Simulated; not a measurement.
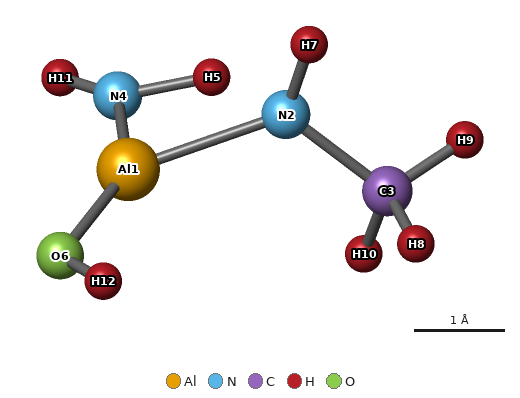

**Figure 1.** The starting structure (ball-and-stick view, seen at a tilt; atoms are numbered from 1 in the order of the input). Sticks mark near contacts.

Geometry relaxation, with input and output: CH7AlN2O (part 1 of 3)

The run: geometry relaxation of CH7AlN2O. Method and program: RKS PBE0-D4/def2-TZVP.

The geometry is a transition state displaced along its imaginary mode. The reaction was set up to form N2–H5 and to break Al1–N2 and N4–H5 (atoms counted from 1 in the order of the input); sticks are drawn by distance alone. Figures and captions count atoms from 1; the log counts them from 0 in places.

### Input file
```yaml
crystal:
  periodic: [false, false, false]
  atoms:
    - {symbol: Al, position_ang: [-0.761234, 1.011609, 0.285667]}
    - {symbol: N, position_ang: [0.703105, -0.000650, -0.264875]}
    - {symbol: C, position_ang: [0.892191, -1.387975, 0.106730]}
    - {symbol: N, position_ang: [-1.300270, 0.796239, -1.334989]}
    - {symbol: H, position_ang: [-0.332557, 0.256176, -1.343650]}
    - {symbol: O, position_ang: [-1.067803, 1.653071, 1.826995]}
    - {symbol: H, position_ang: [1.583326, 0.457517, -0.452100]}
    - {symbol: H, position_ang: [1.314650, -1.505182, 1.111803]}
    - {symbol: H, position_ang: [1.545184, -1.915721, -0.598862]}
    - {symbol: H, position_ang: [-0.074409, -1.906279, 0.087497]}
    - {symbol: H, position_ang: [-2.063100, 1.018034, -1.966793]}
    - {symbol: H, position_ang: [-0.439085, 1.523060, 2.542577]}
basis:
  gaussian: {orbitals: def2-TZVP}
hamiltonian: {xc: pbe0, dispersion: d4}
relax: {f_tol: 0.005, max_steps: 200}
```

Machine: 8 threads of Intel Xeon, 31 GiB of memory available, shared host.

Launched with:
```bash
dft run in.yaml --threads 8 --pin off --events-out ev --progress --plain --max-ram 19148MiB
```

### The program's output
```
Functional definition: PBE0
  name "PBE0"
  cite "Adamo & Barone, J. Chem. Phys. 110, 6158 (1999) doi:10.1063/1.478522"
  cite "Perdew, Burke & Ernzerhof, Phys. Rev. Lett. 77, 3865 (1996) doi:10.1103/PhysRevLett.77.3865"
  parent pbe
  parameter a = 0.25
  parameter kappa = 0.804
  parameter beta = 0.06672455060314922
  exchange = (1 - a)*pbe_x(kappa = kappa, mu = beta*pi^2/3) + a*exact_x
  correlation = pbe_c(beta = beta)
1228 factors; their error is unknown
mean field evaluation 1: about -12750.8629 eV, gradient 9.9e1 eV
mean field evaluation 2: about -12719.9377 eV, gradient 1.5e2 eV
mean field evaluation 4: about -12768.9244 eV, gradient 1.3e1 eV
mean field evaluation 8: about -12769.2415 eV, gradient 1.7e-1 eV
mean field evaluation 16: about -12769.2563 eV, gradient 2.7e-4 eV
mean field -12769.25628999 eV, -469.2615133445 hartree, gradient 2.4e-5 eV, S^2 0.000000; 0 other end points of the search recorded, 0 dependent functions left out
the calculation of the forces begins
reference -12769.25632535 eV, -469.2615146438 hartree; 24, 24 occupied and 179, 179 virtual orbitals, 1228 factors
relax step   1: F+E_penalty+E_count = -12769.43969058 eV  Δ(F+E_penalty+E_count) = +0.000e0 eV  max|allowed force component| = 1.756e0 eV/Å  Δτ_max = 0.0000 Å  (30 SCF iters, accepted)
these checks for a lower state are left out or cut short: starts, cluster_reference, orbital_swaps, neighbouring_geometries, increment
1228 factors; their error is unknown
mean field -12769.57448744 eV, -469.2732068849 hartree, gradient 9.5e-6 eV, S^2 0.000000; 0 other end points of the search recorded, 0 dependent functions left out
[... from here on the field's lines of each further geometry are left out, up to the last ...]
relax step   2: F+E_penalty+E_count = -12769.75670044 eV  Δ(F+E_penalty+E_count) = -3.170e-1 eV  max|allowed force component| = 1.942e0 eV/Å  Δτ_max = 0.1336 Å  (31 SCF iters, accepted)
relax step   3: F+E_penalty+E_count = -12770.21012705 eV  Δ(F+E_penalty+E_count) = -4.534e-1 eV  max|allowed force component| = 1.569e0 eV/Å  Δτ_max = 0.1947 Å  (30 SCF iters, accepted)
relax step   4: F+E_penalty+E_count = -12770.57227060 eV  Δ(F+E_penalty+E_count) = -3.621e-1 eV  max|allowed force component| = 8.524e-1 eV/Å  Δτ_max = 0.1949 Å  (31 SCF iters, accepted)
relax step   5: F+E_penalty+E_count = -12770.81963639 eV  Δ(F+E_penalty+E_count) = -2.474e-1 eV  max|allowed force component| = 5.864e-1 eV/Å  Δτ_max = 0.2000 Å  (30 SCF iters, accepted)
relax step   6: F+E_penalty+E_count = -12770.99639048 eV  Δ(F+E_penalty+E_count) = -1.768e-1 eV  max|allowed force component| = 3.182e-1 eV/Å  Δτ_max = 0.2000 Å  (31 SCF iters, accepted)
relax step   7: F+E_penalty+E_count = -12771.09840067 eV  Δ(F+E_penalty+E_count) = -1.020e-1 eV  max|allowed force component| = 2.372e-1 eV/Å  Δτ_max = 0.2000 Å  (30 SCF iters, accepted)
relax step   8: F+E_penalty+E_count = -12771.13461399 eV  Δ(F+E_penalty+E_count) = -3.621e-2 eV  max|allowed force component| = 4.846e-1 eV/Å  Δτ_max = 0.1999 Å  (31 SCF iters, accepted)
relax step   9: F+E_penalty+E_count = -12771.16128742 eV  Δ(F+E_penalty+E_count) = -2.667e-2 eV  max|allowed force component| = 4.798e-1 eV/Å  Δτ_max = 0.1098 Å  (31 SCF iters, accepted)
relax step  10: F+E_penalty+E_count = -12771.20234871 eV  Δ(F+E_penalty+E_count) = -4.106e-2 eV  max|allowed force component| = 3.276e-1 eV/Å  Δτ_max = 0.2000 Å  (29 SCF iters, accepted)
relax step  11: F+E_penalty+E_count = -12771.24109401 eV  Δ(F+E_penalty+E_count) = -3.875e-2 eV  max|allowed force component| = 4.089e-1 eV/Å  Δτ_max = 0.1953 Å  (29 SCF iters, accepted)
relax step  12: F+E_penalty+E_count = -12771.27493438 eV  Δ(F+E_penalty+E_count) = -3.384e-2 eV  max|allowed force component| = 4.607e-1 eV/Å  Δτ_max = 0.1940 Å  (30 SCF iters, accepted)
relax step  13: F+E_penalty+E_count = -12771.30039781 eV  Δ(F+E_penalty+E_count) = -2.546e-2 eV  max|allowed force component| = 4.936e-1 eV/Å  Δτ_max = 0.1924 Å  (30 SCF iters, accepted)
relax step  14: F+E_penalty+E_count = -12771.34628089 eV  Δ(F+E_penalty+E_count) = -4.588e-2 eV  max|allowed force component| = 1.822e-1 eV/Å  Δτ_max = 0.2000 Å  (30 SCF iters, accepted)
relax step  15: F+E_penalty+E_count = -12771.34623443 eV  Δ(F+E_penalty+E_count) = +4.645e-5 eV  max|allowed force component| = 2.917e-1 eV/Å  Δτ_max = 0.1617 Å  (30 SCF iters, rejected (line search))
relax step  16: F+E_penalty+E_count = -12771.35365897 eV  Δ(F+E_penalty+E_count) = -7.378e-3 eV  max|allowed force component| = 7.526e-2 eV/Å  Δτ_max = 0.0792 Å  (30 SCF iters, accepted)
relax step  17: F+E_penalty+E_count = -12771.35809230 eV  Δ(F+E_penalty+E_count) = -4.433e-3 eV  max|allowed force component| = 1.582e-1 eV/Å  Δτ_max = 0.0984 Å  (30 SCF iters, accepted)
relax step  18: F+E_penalty+E_count = -12771.35974297 eV  Δ(F+E_penalty+E_count) = -1.651e-3 eV  max|allowed force component| = 5.553e-2 eV/Å  Δτ_max = 0.0769 Å  (32 SCF iters, accepted)
relax step  19: F+E_penalty+E_count = -12771.36210745 eV  Δ(F+E_penalty+E_count) = -2.364e-3 eV  max|allowed force component| = 1.692e-2 eV/Å  Δτ_max = 0.0547 Å  (30 SCF iters, accepted)
relax step  20: F+E_penalty+E_count = -12771.35712051 eV  Δ(F+E_penalty+E_count) = +4.987e-3 eV  max|allowed force component| = 4.047e-1 eV/Å  Δτ_max = 0.1333 Å  (31 SCF iters, rejected (line search))
relax step  21: F+E_penalty+E_count = -12771.36273229 eV  Δ(F+E_penalty+E_count) = -6.248e-4 eV  max|allowed force component| = 2.246e-2 eV/Å  Δτ_max = 0.0471 Å  (30 SCF iters, accepted)
relax step  22: F+E_penalty+E_count = -12771.36296704 eV  Δ(F+E_penalty+E_count) = -2.348e-4 eV  max|allowed force component| = 6.535e-2 eV/Å  Δτ_max = 0.0617 Å  (31 SCF iters, accepted)
relax step  23: F+E_penalty+E_count = -12771.36312902 eV  Δ(F+E_penalty+E_count) = -1.620e-4 eV  max|allowed force component| = 3.154e-2 eV/Å  Δτ_max = 0.0109 Å  (32 SCF iters, accepted)
relax step  24: F+E_penalty+E_count = -12771.36341445 eV  Δ(F+E_penalty+E_count) = -2.854e-4 eV  max|allowed force component| = 5.751e-3 eV/Å  Δτ_max = 0.0133 Å  (32 SCF iters, accepted)
relax step  25: F+E_penalty+E_count = -12771.36348052 eV  Δ(F+E_penalty+E_count) = -6.607e-5 eV  max|allowed force component| = 1.192e-2 eV/Å  Δτ_max = 0.0201 Å  (31 SCF iters, accepted)
relax step  26: F+E_penalty+E_count = -12771.36352822 eV  Δ(F+E_penalty+E_count) = -4.771e-5 eV  max|allowed force component| = 1.658e-2 eV/Å  Δτ_max = 0.0340 Å  (31 SCF iters, accepted)
relax step  27: F+E_penalty+E_count = -12771.36355096 eV  Δ(F+E_penalty+E_count) = -2.273e-5 eV  max|allowed force component| = 1.129e-2 eV/Å  Δτ_max = 0.0029 Å  (33 SCF iters, accepted)
relax step  28: F+E_penalty+E_count = -12771.36360212 eV  Δ(F+E_penalty+E_count) = -5.116e-5 eV  max|allowed force component| = 4.011e-3 eV/Å  Δτ_max = 0.0199 Å  (32 SCF iters, accepted)
relax step  29: F+E_penalty+E_count = -12771.36362413 eV  Δ(F+E_penalty+E_count) = -2.201e-5 eV  max|allowed force component| = 1.022e-2 eV/Å  Δτ_max = 0.0202 Å  (32 SCF iters, accepted)
relax step  30: F+E_penalty+E_count = -12771.36361877 eV  Δ(F+E_penalty+E_count) = +5.361e-6 eV  max|allowed force component| = 1.245e-2 eV/Å  Δτ_max = 0.0142 Å  (32 SCF iters, rejected (line search))
relax step  31: F+E_penalty+E_count = -12771.36363108 eV  Δ(F+E_penalty+E_count) = -6.947e-6 eV  max|allowed force component| = 3.692e-3 eV/Å  Δτ_max = 0.0070 Å  (32 SCF iters, accepted)
the calculation of the forces begins
reference -12771.18343677 eV, -469.3323346821 hartree; 24, 24 occupied and 179, 179 virtual orbitals, 1228 factors
relax step  32: F+E_penalty+E_count = -12771.36363696 eV  Δ(F+E_penalty+E_count) = -5.880e-6 eV  max|allowed force component| = 2.268e-3 eV/Å  Δτ_max = 0.0081 Å  (33 SCF iters, accepted)
1228 factors; their error is unknown
mean field evaluation 256: about -12771.1834 eV, gradient 5.1e-3 eV
```

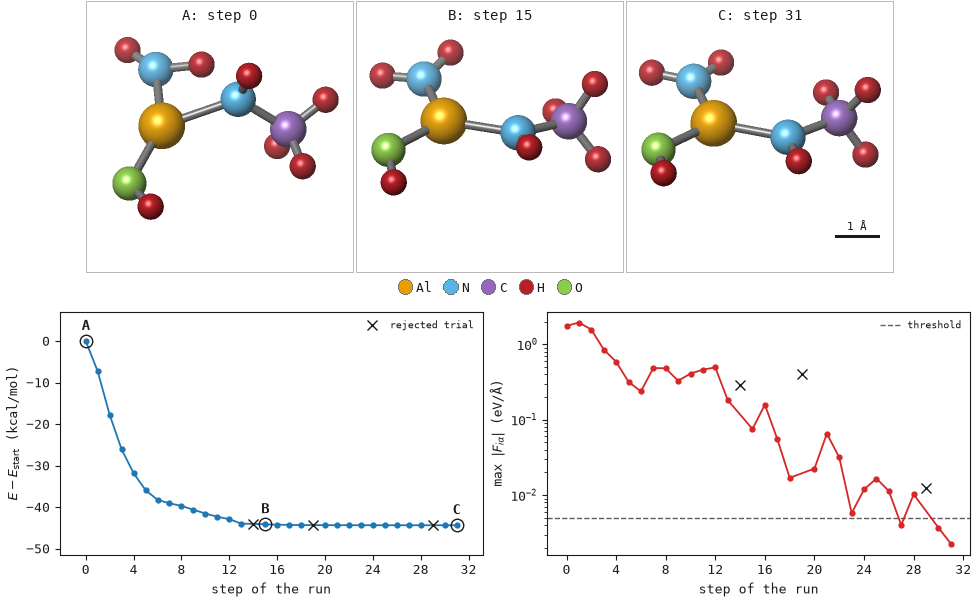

**Figure 2.** Frames of the relaxation (ball-and-stick view, seen at a tilt) above the curves, on which the letters mark them (the first geometry is step 0 here and step 1 in the log).

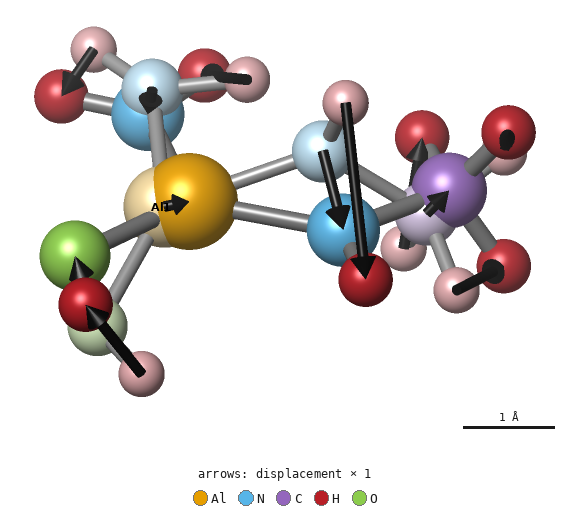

**Figure 3.** Start (faint) and end (solid) with the displacements as black arrows, at true length (ball-and-stick view, seen at a tilt). The two geometries are laid on each other by the best rigid fit. The atom that moves furthest after the best rigid fit is H7 (1.98 Å). Largest moves by element: H 1.98 Å, N 0.93 Å, O 0.85 Å, C 0.36 Å, Al 0.29 Å. Among the contacts that change: N4–H5 1.108 → 1.005 Å, Al1–N2 1.863 → 1.770 Å, Al1–N4 1.721 → 1.764 Å, N4–H11 1.015 → 1.006 Å. Among the angles that change: Al1–N4–H5 78.2° → 126.2°, N2–Al1–N4 84.3° → 121.2°, N4–Al1–O6 147.7° → 116.7°. After 31 geometry steps the energy has fallen by 44.4 kcal/mol. The largest force component goes from 1.8 to 0.0023 eV/Å. The line search rejected the trial steps at points 14, 19, 29 (counted from 0) and went back. (Atoms are counted from 1 in the order of the input.)

```
mean field -12771.18340140 eV, -469.3323333826 hartree, gradient 2.5e-5 eV, S^2 0.000000; 1 other end points of the search recorded, 0 dependent functions left out
the calculation of the forces begins
reference -12771.18343677 eV, -469.3323346821 hartree; 24, 24 occupied and 179, 179 virtual orbitals, 1228 factors
Total energy: -12771.36367232 eV, -469.3389582165 hartree
Atom 0 at    -0.518939     0.865517     0.224503 Å, force    -0.000029     0.000713     0.000387 eV/Å
Atom 1 at     0.806737    -0.246133     0.598725 Å, force    -0.000505     0.001712     0.000365 eV/Å
Atom 2 at     1.166434    -1.465966    -0.089919 Å, force    -0.000487    -0.001998     0.000088 eV/Å
Atom 3 at    -1.603422     0.568398    -1.134008 Å, force     0.000578    -0.001513    -0.000563 eV/Å
Atom 4 at    -1.555355    -0.205736    -1.773171 Å, force    -0.000665     0.000559     0.000039 eV/Å
Atom 5 at    -0.812801     2.262079     1.145042 Å, force     0.002268    -0.001018     0.001423 eV/Å
Atom 6 at     1.421860    -0.058467     1.374815 Å, force     0.000251    -0.000889    -0.000576 eV/Å
Atom 7 at     1.111787    -2.348961     0.559234 Å, force     0.000399     0.001036    -0.001434 eV/Å
Atom 8 at     2.177060    -1.428787    -0.515779 Å, force    -0.001026     0.000079     0.000567 eV/Å
Atom 9 at     0.480547    -1.644677    -0.922040 Å, force     0.000977     0.000696     0.001131 eV/Å
Atom 10 at    -2.369401     1.174790    -1.374352 Å, force     0.000176     0.000310     0.000272 eV/Å
Atom 11 at    -0.304507     2.527843     1.906951 Å, force    -0.001936     0.000313    -0.001697 eV/Å
Dipole moment:     0.219584    -0.183408     0.064906 e Å
```

### Trajectory as extended XYZ (Å, eV, eV/Å), 32 frames, from step=1 to step=32
```
12
Properties=species:S:1:pos:R:3:forces:R:3 step=1 energy=-12769.43969
Al   -0.7612    1.0116    0.2857    0.5147  -0.1574   0.3488
N     0.7031   -0.0006   -0.2649    0.9665  -0.1276   1.0275
C     0.8922   -1.3880    0.1067    0.0868  -0.0052   0.1278
N    -1.3003    0.7962   -1.3350   -1.0792   0.6581   0.1678
H    -0.3326    0.2562   -1.3437   -1.2892   0.1859  -1.7562
O    -1.0678    1.6531    1.8270    0.0840  -0.0440   0.0269
H     1.5833    0.4575   -0.4521    0.1124  -0.0456   0.1219
H     1.3147   -1.5052    1.1118    0.0326  -0.1921   0.0423
H     1.5452   -1.9157   -0.5989   -0.0182   0.0480   0.0383
H    -0.0744   -1.9063    0.0875    0.0573   0.0264   0.0227
H    -2.0631    1.0180   -1.9668    0.7453  -0.4042   0.0414
H    -0.4391    1.5231    2.5426   -0.2131   0.0578  -0.2091
12
Properties=species:S:1:pos:R:3:forces:R:3 step=2 energy=-12769.75670
Al   -0.7479    1.0013    0.2594    0.6758  -0.3392   0.1525
N     0.7262   -0.0141   -0.2611    0.5216   0.0648   0.8810
C     0.9174   -1.3971    0.1386   -0.0203   0.0044  -0.0094
N    -1.3603    0.8430   -1.3508    0.4764  -0.0197   0.7783
H    -0.4103    0.2816   -1.4493   -1.9418   0.6435  -1.5015
O    -1.0521    1.6325    1.8032   -0.1117   0.0344  -0.1013
H     1.6176    0.4455   -0.3976   -0.0178  -0.0385   0.0796
H     1.3210   -1.5275    1.1515    0.0154  -0.0312   0.0311
H     1.5846   -1.9242   -0.5524    0.0032   0.0073   0.0129
H    -0.0449   -1.9199    0.1004    0.0319  -0.0131   0.0272
H    -2.1242    1.0790   -1.9576    0.4298  -0.3342  -0.3024
H    -0.4274    1.4998    2.5159   -0.0626   0.0214  -0.0481
12
Properties=species:S:1:pos:R:3:forces:R:3 step=3 energy=-12770.21013
Al   -0.7164    0.9880    0.2455    0.8587  -0.5445  -0.0974
N     0.7656   -0.0219   -0.2337    0.0006   0.1163   0.8777
C     0.9426   -1.4086    0.1654   -0.0737   0.0691  -0.0724
N    -1.3938    0.8714   -1.3567   -0.1599   0.5066   1.3369
H    -0.5481    0.3339   -1.5765   -0.6930  -0.0738  -1.5690
O    -1.0442    1.6208    1.7817   -0.3051   0.1122  -0.2390
H     1.6584    0.4319   -0.3412    0.1368   0.0618   0.0526
H     1.3357   -1.5621    1.1806    0.0147   0.0310   0.0180
H     1.6097   -1.9324   -0.5268    0.0313  -0.0419   0.0028
H    -0.0224   -1.9243    0.1126    0.0187  -0.0369   0.0275
H    -2.1554    1.1075   -1.9521    0.0948  -0.1857  -0.4324
H    -0.4317    1.4957    2.5011    0.0761  -0.0143   0.0948
12
Properties=species:S:1:pos:R:3:forces:R:3 step=4 energy=-12770.57227
Al   -0.6703    0.9668    0.2413    0.5839  -0.5155  -0.5530
N     0.8116   -0.0247   -0.1850   -0.0149   0.2036   0.6399
C     0.9633   -1.4208    0.1874   -0.0226   0.0820  -0.0564
N    -1.4306    0.9011   -1.3444    0.2587   0.0136   0.5178
H    -0.6554    0.3534   -1.7380   -0.8524   0.2946  -0.6639
O    -1.0434    1.6155    1.7593   -0.3274   0.1271  -0.2514
H     1.7101    0.4260   -0.2871   -0.0178  -0.0464   0.0779
H     1.3507   -1.5961    1.2022    0.0141   0.0160  -0.0143
H     1.6242   -1.9402   -0.5135    0.0426  -0.0688   0.0101
H    -0.0075   -1.9250    0.1236    0.0184  -0.0095   0.0211
H    -2.2037    1.1410   -1.9399    0.2045  -0.0775   0.1233
H    -0.4489    1.5030    2.4942    0.1128  -0.0192   0.1489
12
Properties=species:S:1:pos:R:3:forces:R:3 step=5 energy=-12770.81964
Al   -0.6241    0.9186    0.1911    0.2167  -0.1400  -0.1224
N     0.8637   -0.0508   -0.1449   -0.0408   0.1354   0.3738
C     1.0058   -1.4479    0.2135   -0.0577  -0.0654  -0.0192
N    -1.4764    0.9380   -1.3431    0.3688  -0.0876   0.3714
H    -0.7789    0.4265   -1.8773   -0.5596   0.1318  -0.5864
O    -1.0592    1.6108    1.6793   -0.1853   0.0460  -0.2395
H     1.7635    0.3995   -0.2020    0.0472   0.0355   0.0236
H     1.3906   -1.6276    1.2284    0.0167   0.0217  -0.0160
H     1.6631   -1.9769   -0.4857    0.0142  -0.0236   0.0034
H     0.0309   -1.9444    0.1538    0.0261  -0.0245   0.0038
H    -2.2857    1.2374   -1.8534    0.0831  -0.0181   0.0889
H    -0.4933    1.5167    2.4402    0.0706  -0.0114   0.1186
12
Properties=species:S:1:pos:R:3:forces:R:3 step=6 energy=-12770.99639
Al   -0.5741    0.9127    0.1581    0.1771  -0.1079   0.1638
N     0.9182   -0.0493   -0.0627    0.0852   0.0537   0.1430
C     1.0255   -1.4663    0.2245    0.1112   0.0376  -0.0088
N    -1.4598    0.9431   -1.3510    0.0482  -0.0795  -0.1259
H    -0.9112    0.4254   -2.0273   -0.3182   0.1529  -0.1745
O    -1.0836    1.6220    1.6198   -0.0425   0.0361  -0.1561
H     1.8262    0.3871   -0.1249   -0.0554  -0.0504   0.0497
H     1.4237   -1.6757    1.2267    0.0007  -0.0931   0.0068
H     1.6660   -1.9835   -0.5012   -0.0114   0.0101   0.0227
H     0.0437   -1.9466    0.1605   -0.0070   0.0321   0.0148
H    -2.3227    1.2854   -1.7334    0.0412   0.0108   0.1207
H    -0.5518    1.5456    2.4109   -0.0291  -0.0025  -0.0562
12
Properties=species:S:1:pos:R:3:forces:R:3 step=7 energy=-12771.09840
Al   -0.5311    0.8872    0.1254    0.0268  -0.0430  -0.1065
N     0.9821   -0.0503    0.0346    0.2027  -0.1365   0.1721
C     1.0690   -1.4840    0.2454   -0.2133  -0.0210  -0.1510
N    -1.4595    0.9353   -1.3758    0.1138  -0.0274   0.2372
H    -1.0540    0.4539   -2.1644   -0.1919   0.1169  -0.0450
O    -1.1116    1.6530    1.5321   -0.0034   0.0107  -0.1177
H     1.8925    0.3746   -0.0344   -0.0045   0.0364   0.0629
H     1.4655   -1.7905    1.2262   -0.0034   0.1438  -0.0559
H     1.6691   -1.9889   -0.5241   -0.0038   0.0679   0.0371
H     0.0607   -1.9067    0.1662    0.0698  -0.1238   0.0467
H    -2.3601    1.3305   -1.5827    0.0368  -0.0305  -0.0261
H    -0.6226    1.5858    2.3516   -0.0297   0.0065  -0.0539
12
Properties=species:S:1:pos:R:3:forces:R:3 step=8 energy=-12771.13461
Al   -0.4685    0.8651    0.0773    0.0348  -0.1877  -0.2055
N     1.0417   -0.0815    0.0881   -0.1899   0.2069  -0.0061
C     1.0876   -1.5204    0.2349    0.0933  -0.0802  -0.0758
N    -1.4945    0.9335   -1.3476   -0.0893  -0.1384  -0.4708
H    -1.1618    0.6017   -2.2429   -0.1038   0.0170   0.1509
O    -1.0976    1.6940    1.4042    0.0111   0.2501   0.4846
H     1.9452    0.3579    0.1577    0.0421  -0.1231   0.0631
H     1.4470   -1.8455    1.2216   -0.0104   0.0080  -0.0306
H     1.7203   -2.0023   -0.5225   -0.0102   0.0163   0.0236
H     0.0840   -1.9432    0.1093    0.0521   0.0198   0.0074
H    -2.4450    1.2657   -1.4347    0.2554   0.0072   0.1463
H    -0.6584    1.6747    2.2546   -0.0853   0.0041  -0.0870
```

Run time: the PBE0-D4/def2-TZVP run behind this (12 atoms in its input) took 29 s of wall time on 8 threads of Intel Xeon 6975P-C. The machine was shared, and the program was a development build.
